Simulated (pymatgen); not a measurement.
# Na₂Ca₃Al₂F₁₄: X-ray and neutron lines compared

Na₂Ca₃Al₂F₁₄ in the cubic space group I2₁3, with a = 10.257 Å. The two patterns below are simulations from the same structure, for Co Kα radiation (1.7903 Å) and neutrons of 2.41 Å (without magnetic scattering). The axis d doesn’t depend on the wavelength, so lines of the same planes stand at the same place.

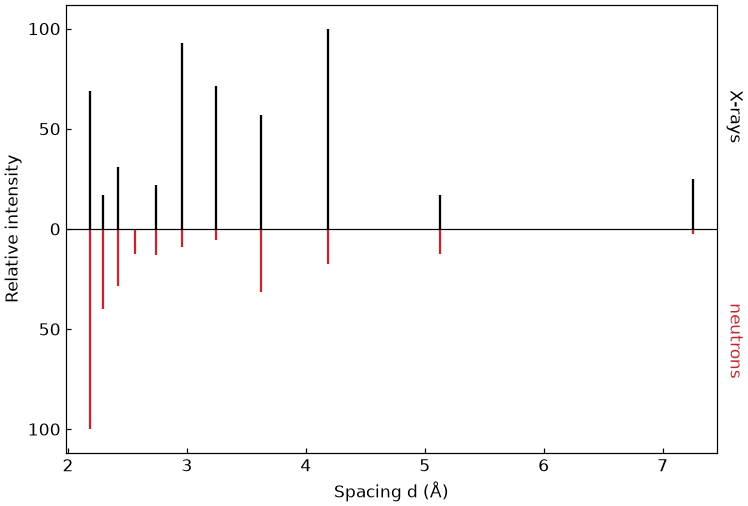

In the range that both cover, (211) (d = 4.187 Å) is the strongest line with X-rays and (332) (d = 2.187 Å) with neutrons. (332) goes from 69 % with X-rays to 100 % with neutrons. (222) goes from 93 % with X-rays to 9 % with neutrons. X-rays scatter from electrons, so Ca with 20 of them outweighs F with 9, and the atoms' scattering falls off towards small d. Neutrons scatter from nuclei, without such a fall-off, and with scattering lengths that have nothing to do with the number of electrons: 4.7 fm for Ca, 3.4 fm for Al, 3.6 fm for Na and 5.7 fm for F. The X-ray pattern was computed with B factors of 1.2 to 1.8 Å², the neutron pattern with the atoms at rest. Both patterns are scaled to their strongest line in the range shown; lines under about 1 % are missing.

Run times and hardware (pymatgen, Na2Ca3Al2F14), all on 1 thread of Arm Neoverse V2, shared host:

| run | wall time |
| --- | --- |
| X-ray powder pattern | 1.2 s |
| neutron powder pattern | 1.3 s |
